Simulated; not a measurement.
# P_i (4-fold void) in NaP (P2_12_12_1), charge 0, part 2 of 2

How does the lattice of NaP (P2_12_12_1) respond to P_i (4-fold void) at charge 0, and which states lie at the filling edge? The model is a cell of 64 host atoms with 1 P put in.

Plane-wave PAW DFT, PBEsol; relaxation and single points of a defect supercell.

So far: The structure; Geometry, PBEsol.

### 2. Geometry, PBEsol (continued)

Level of this step: plane-wave PAW DFT, PBEsol; relaxation of all atoms of a defect supercell.

The steps of the relaxation:

```tsv
step	energy less that of the first step (eV)	largest force component (eV/Å)
1	0.0000	2.8576
2	-1.4353	1.1773
3	-1.9763	0.5594
4	-2.1632	0.1214
5	-2.2416	0.1235
6	-2.2754	0.1217
7	-2.2944	0.0518
8	-2.2346	0.4788
9	-2.3104	0.0538
10	-2.3141	0.0718
11	-2.3176	0.0248
12	-2.3185	0.0239
13	-2.3189	0.0074
```

Relaxation step 8 was tried and not accepted.

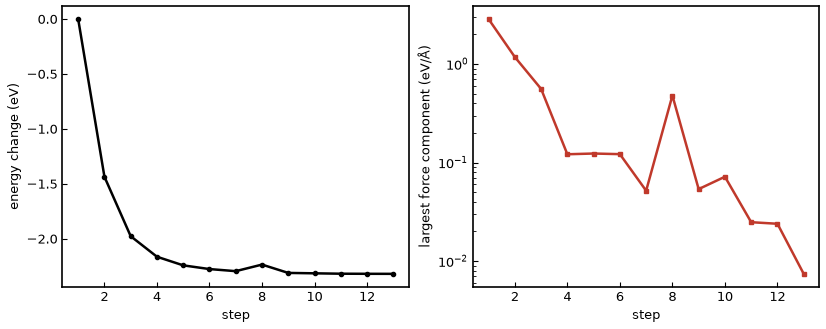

Energy and largest force along the relaxation.

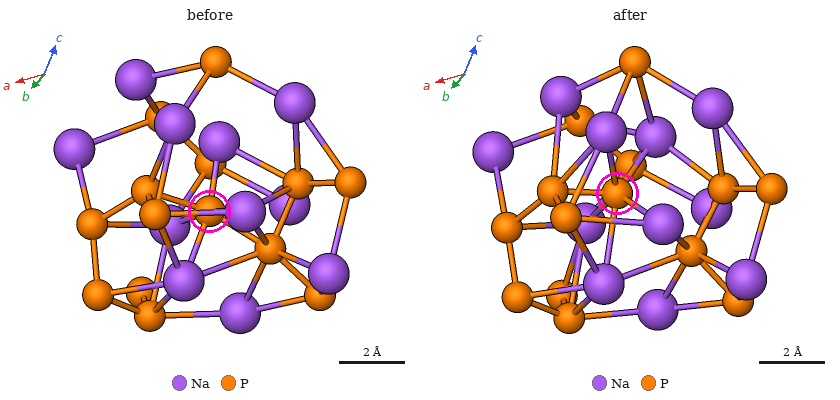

Before and after: the atoms that start within 5 Å of the centre. P65, which moves most, is ringed if it is among them.

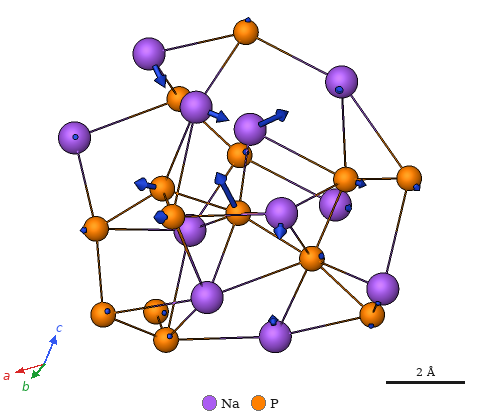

Displacements in the relaxation from the typed sites near the centre, exaggerated, the mean shift taken out; the longest in the cell stands for 0.96 Å.

The atoms that moved most (Å, from the sites as typed, ahead of the random displacement, the mean shift of all atoms taken out):

```tsv
atom	dx	dy	dz	length
P65	0.867	0.365	0.196	0.961
Na24	-0.220	0.070	-0.727	0.763
P60	0.337	0.121	0.412	0.546
Na2	-0.129	-0.469	0.075	0.492
Na12	-0.017	-0.374	-0.229	0.439
P48	0.237	-0.003	0.302	0.384
Na4	0.012	-0.296	0.236	0.379
Na26	0.194	0.273	0.154	0.369
```

The largest force component ends at 0.0074 eV/Å, within the tolerance of 0.02 eV/Å. The energy fell by 2.32 eV, counted from the randomly displaced start.

Neighbours of P65 at the end:

```tsv
atom	distance (Å)
P60	2.112
Na24	2.651
Na4	2.745
Na11	2.781
Na32	2.884
Na12	3.008
P49	3.042
P48	3.187
```

### 3. Single point

This run also reports how far each state near the gap is spread, and the spin density at the nuclei.

Contents of q0_M1.point/input.yaml:

```yaml
crystal:
  checkpoint: "../q0_M1.relax.run"
  host: checkpoint
basis:
  ecutwfc: 420
  xc_grid: 2
hamiltonian:
  xc: pbesol
kpoints:
  mp_grid: { grid: [1, 1, 1], shift: [0.25, 0.25, 0.25] }
magnetization:
  spin_polarized: true
  initial_magnetization: 1
  spin_locking: { lock_magnetization: hard }
scf:
  occupations: { method: fixed }
  max_iter: 60
output:
  forces: true
  eigenvalues: true
  charged_corrections:
    epsilon: [10.88, 7.25, 7.2]
    static_epsilon: [16.23, 16.62, 12.17]
    defect_position: [0.675648, 0.595212, 0.549311]
  eigenstates: { localisation: true }
  populations: true
  efg: {}
checkpoint:
  read: "../q0_M1.relax.run"
  write: "../q0_M1.point.run"
  compress: false
  write_wavefunctions: false
  write_every: 100000
```

Command:

```
dft run input.yaml --threads 4 --pin off --max-ram 6594MiB --backend cpu --events-out ev --progress --plain --runs-dir out
```

Numbers of over 12 decimals in the logs are rounded to 6 here.

Log:

```text
[...]
crystal.checkpoint: the structure is that of <dir>, a `relax` run, at its step 13: its result, under pbesol at a charge of 0 e; 65 atoms read, 0 with a starting moment; crystal.structure_sha256 for this input is
[...]
Crystal: 65 atoms, lattice volume = 1350.513 Å³
Basis set: ecut = 420 eV, 26439 PW (Γ), exchange–correlation on 180×180×180 points (8 copies of the dense FFT grid, shifted against one another)
Bands: 292, of which v1, the nominal top of the filled ones, is band 227 counted from 1 (226 counted from 0)
Symmetry: 1 space group operations
[...]
k-points: 1
[...]
Stability of the state it starts from, as read at its close in the collinear treatment: not read negative (Ritz values of 1 − χ₀K, real part plus size of imaginary part, from 1.0 to 1.2, by its mixing steps under no symmetry); [...]
Starting moments: Σ|m| = 1 μB on 65 of 65 sites; this step starts from the density that it was given
[...]
SCF iter   1: F=—  HF=-71673.005299 eV  |F-HF|=—  |Δ(HF+E_count)|=         —  Δρ=3.48e-7 (↑3.03e-7 ↓3.48e-7)  dr2=1.08e-8  dr2_m=8.53e-11  M=1.000 μB ∫|m|=1.107 μB  β_m=0.30  ethr=7.52e-12  ⟨swp⟩=3.5  Hψ=1427  notcnv=0
[...]
SCF iter   2: F=-71673.005299 eV  HF=-71673.005299 eV  |F-HF|=3.35e-10  |Δ(HF+E_count)|=  4.37e-11  Δρ=2.44e-7 (↑2.20e-7 ↓2.44e-7)  dr2=3.79e-9  dr2_m=4.05e-11  M=1.000 μB ∫|m|=1.107 μB  ethr=2.38e-12  ⟨swp⟩=2.0  Hψ=630  notcnv=0
SCF 1 converged in 2 iterations: F = -71673.005299 eV  dr2 = 3.79e-9
[...]
SCF converged after 2 iterations
[...]
Magnetization: 1.0000 μB (227.0000 up, 226.0000 down)
Absolute magnetization: 1.1101 μB (∫|ρ↑−ρ↓|, with the PAW one-centre terms)
[...]
Per-site moments (μB) at R_I (Å): [(0.000162378, 1.159682), (0.000975699, 1.171832), (0.00336002, 1.173329), [... 62 left out ...]
Free energy (F): -71673.005299 eV
[...]
Internal energy: -71673.005299 eV  (E = F + TS)
E sigma→0 (E₀):  -71673.005299 eV
Fermi energy:    4.983088 (↑ 4.983088, ↓ 4.883178) eV
[...]
--- Forces (eV/Å), atoms counted from 1 ---
  atom   1  Na    -0.00021588    -0.00086745     0.00022010
  atom   2  Na     0.00104920    -0.00107736    -0.00095272
  [... 1 atom left out ...]
  atom   4  Na    -0.00305574     0.00083834     0.00134264
  [... 6 atoms left out ...]
  atom  11  Na     0.00059877    -0.00063436     0.00203854
  [... 7 atoms left out ...]
  atom  19  Na    -0.00014648    -0.00224275    -0.00073654
  [... 4 atoms left out ...]
  atom  24  Na     0.00146576     0.00301685     0.00220314
  [... 7 atoms left out ...]
  atom  32  Na     0.00145313     0.00022332    -0.00071069
  [... 1 atom left out ...]
  atom  34  P     -0.00238502    -0.00118384    -0.00519207
  [... 13 atoms left out ...]
  atom  48  P     -0.00504055     0.00539713     0.00461221
  atom  49  P      0.00296906     0.00101430     0.00357333
  [... 10 atoms left out ...]
  atom  60  P     -0.00188464     0.00176119    -0.00365000
  [... 4 atoms left out ...]
  atom  65  P      0.00532284     0.00120568    -0.00495686
  max |Σ_I F_I| component: 4.29e-5 eV/Å
--- PAW observables at the nuclei: V_zz in 10²¹ V/m², potentials from the cell's mean, atoms counted from 1 ---
  [... 6 lines on atoms farther from the defect left out ...]
  atom   4  Na V_zz =    -1.319192   η = 0.3039   by run symmetry: allowed
            electrostatic potential = -976.263109 V   contact ρ = 5877.131269 e/Å³   contact ρ_s (e/Å³): all electrons +0.003043, valence +0.003697
  [... 12 lines on atoms farther from the defect left out ...]
  atom  11  Na V_zz =    +0.893183   η = 0.5772   by run symmetry: allowed
[...]
atom  19  Na V_zz =    +0.575601   η = 0.1104   by run symmetry: allowed
[...]
atom  24  Na V_zz =    -1.004996   η = 0.7058   by run symmetry: allowed
[...]
atom  32  Na V_zz =    -0.704385   η = 0.9961   by run symmetry: allowed
[...]
atom  34  P  V_zz =    -8.759757   η = 0.9536   by run symmetry: allowed
[...]
atom  48  P  V_zz =   -10.010267   η = 0.8055   by run symmetry: allowed
[...]
atom  49  P  V_zz =    -9.939933   η = 0.7153   by run symmetry: allowed
[...]
atom  60  P  V_zz =    -6.837150   η = 0.7092   by run symmetry: allowed
[...]
atom  65  P  V_zz =   -11.122428   η = 0.3559   by run symmetry: allowed
[...]
--- Band table (eV) ---
[...]
--- Löwdin populations: 65 sites ---
  site symbol       q [e]    m [muB]
     0     Na      8.3851    -0.0001
     1     Na      8.3752     0.0006
  [... 1 atom left out ...]
     3     Na      8.3955    -0.0005
  [... 6 atoms left out ...]
    10     Na      8.3876    -0.0011
  [... 7 atoms left out ...]
    18     Na      8.3947     0.0005
  [... 4 atoms left out ...]
    23     Na      8.4014     0.0038
  [... 7 atoms left out ...]
    31     Na      8.3862     0.0014
  [... 1 atom left out ...]
    33      P      5.4882     0.0319
  [... 13 atoms left out ...]
    47      P      5.4885     0.0068
    48      P      5.4347     0.0431
  [... 10 atoms left out ...]
    59      P      5.0136     0.0738
  [... 4 atoms left out ...]
    64      P      5.6973     0.3751
  spilling = 0.006776 (of n_electrons = 453.000000)
```

It took 34 s on 4 threads of Arm Neoverse V2, shared host; peak memory 3.8 GiB; 2.2 min of CPU time.

From eigenstates.tsv, first k-point; energies on the run's zero. The participation number counts the atoms that a state is spread over, of 65; bands count from 0.

```tsv
spin	band	energy (eV)	occupation	participation	largest share on	share
down	220	4.522	1.00	38.2	P35	0.07
down	221	4.611	1.00	35.4	P56	0.06
down	222	4.668	1.00	39.4	P43	0.05
down	223	4.713	1.00	37.1	P55	0.07
down	224	4.767	1.00	33.2	P54	0.08
down	225	4.883	1.00	14.3	P65	0.22
down	226	5.211	0.00	11.5	P65	0.25
down	227	6.605	0.00	40.5	P48	0.06
down	228	6.693	0.00	54.4	P59	0.03
down	229	6.722	0.00	51.3	P36	0.04
down	230	6.778	0.00	51.0	P64	0.04
up	221	4.579	1.00	34.1	P58	0.07
up	222	4.646	1.00	38.9	P43	0.05
up	223	4.698	1.00	35.6	P55	0.07
up	224	4.736	1.00	34.4	P54	0.07
up	225	4.835	1.00	17.5	P65	0.19
up	226	4.983	1.00	17.3	P65	0.18
up	227	6.588	0.00	39.0	P48	0.06
up	228	6.679	0.00	53.6	P59	0.03
up	229	6.710	0.00	51.4	P36	0.04
up	230	6.762	0.00	50.7	P64	0.03
up	231	6.801	0.00	51.1	P54	0.05
```

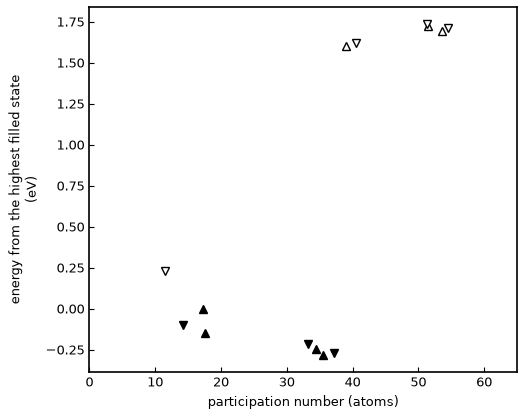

States next to the filling edge at the first k-point: energy against spread. Filled marks are occupied, open marks empty; triangles up and down are the spins.

Under PBEsol at one point at (¼, ¼, ¼), the highest filled state is spin up, spread over 17 of 65 atoms, and the lowest empty one, 0.23 eV above it, is spin down, spread over 12 of 65 atoms.

Löwdin populations of the atoms near the centre, and their excess over far atoms of the same element, which can also hold differences between inequivalent host sites (the log counts sites from 0):

```tsv
atom	distance from the centre (Å)	electrons	excess
P65	0.97	5.697	0.183
Na11	2.27	8.388	-0.004
P49	2.29	5.435	-0.080
Na32	2.50	8.386	-0.005
Na24	2.73	8.401	0.010
P60	2.77	5.014	-0.501
Na4	2.97	8.396	0.004
P34	3.09	5.488	-0.026
```

The largest moments in the atoms' spheres: P65 0.13, P60 0.03, P64 0.02, P49 0.02, P43 0.02, P37 0.02 μB.

Contact couplings A = (2/3) μ0 ge μB gN μN ρs / (2S h), for each element's most abundant magnetic isotope:

```tsv
atom	isotope	distance from the centre (Å)	contact spin density (e/Å³)	A (MHz)
P49	31P	2.29	0.686	184.0
P60	31P	2.77	0.244	65.4
P37	31P	4.44	0.226	60.6
P40	31P	4.91	0.108	28.9
P44	31P	3.82	0.107	28.6
P54	31P	4.92	0.103	27.6
P34	31P	3.09	0.0945	25.4
P65	31P	0.97	0.0721	19.3
Na24	23Na	2.73	0.0859	15.1
P61	31P	6.47	0.0464	12.5
```

### 4. What came out

| Item | Value |
| --- | --- |
| charge | 0 |
| total moment | 1.00 μB, locked in the input |
| energy gained in the first finished relaxation of this state as set up | 2.32 eV, from the start as set up |
| largest displacement from the places given at the start | 0.96 Å |
| neighbours of P65 | P 2.11, Na 2.65, Na 2.74, Na 2.78, Na 2.88, Na 3.01, P 3.04 Å |
| highest filled state at the first k-point | spin up, spread over 17 of 65 atoms |
| lowest empty state at the first k-point | 0.23 eV above it, spin down, spread over 12 of 65 atoms |
| largest contact hyperfine coupling | 184 MHz (31P, P49) |

What this shows: At charge 0 the cell relaxes by 2.32 eV from its start (a figure that depends in part on that start) in its first finished relaxation; after the last one (PBEsol) atoms stand up to 0.96 Å from the places given at the start; at the first k-point the highest filled state is spread over 17 of 65 atoms and the lowest empty one lies 0.23 eV above it. The energy fell by 2.319 eV from the randomly displaced start; against the sites as typed, P65 ends farthest off, by 0.96 Å, once the mean shift is taken out. P65 ends 0.97 Å from where it was put, so the defect's name tells the start alone. Atoms in the farther half of the cell moved by 0.12 Å (median): the host may distort by itself, the coarse k-points may move its atoms, or the cell is too small for the defect's strain, so these moves and energies may not be those of an isolated defect. What this leaves open: one k-point off the zone centre stands for the whole zone; PBEsol makes the gap too small and tends to spread out bound carriers.

[Logs are printed without paths, hosts, clocks, repeated set-up lines and the standing remarks that a program may print on its own settings, such as how far it seeks lower states.]

[Hosts, paths, dates, database ids (printed as entryN), source tags and the programs' standing remarks are cut or masked in the printed files.]

[A defect's name tells the site on which it was built; relaxed atoms can leave that site.]

[For some hosts the program warned that the k-mesh of the response run may be too coarse for force constants and the static dielectric constant; such warnings are not shown here.]
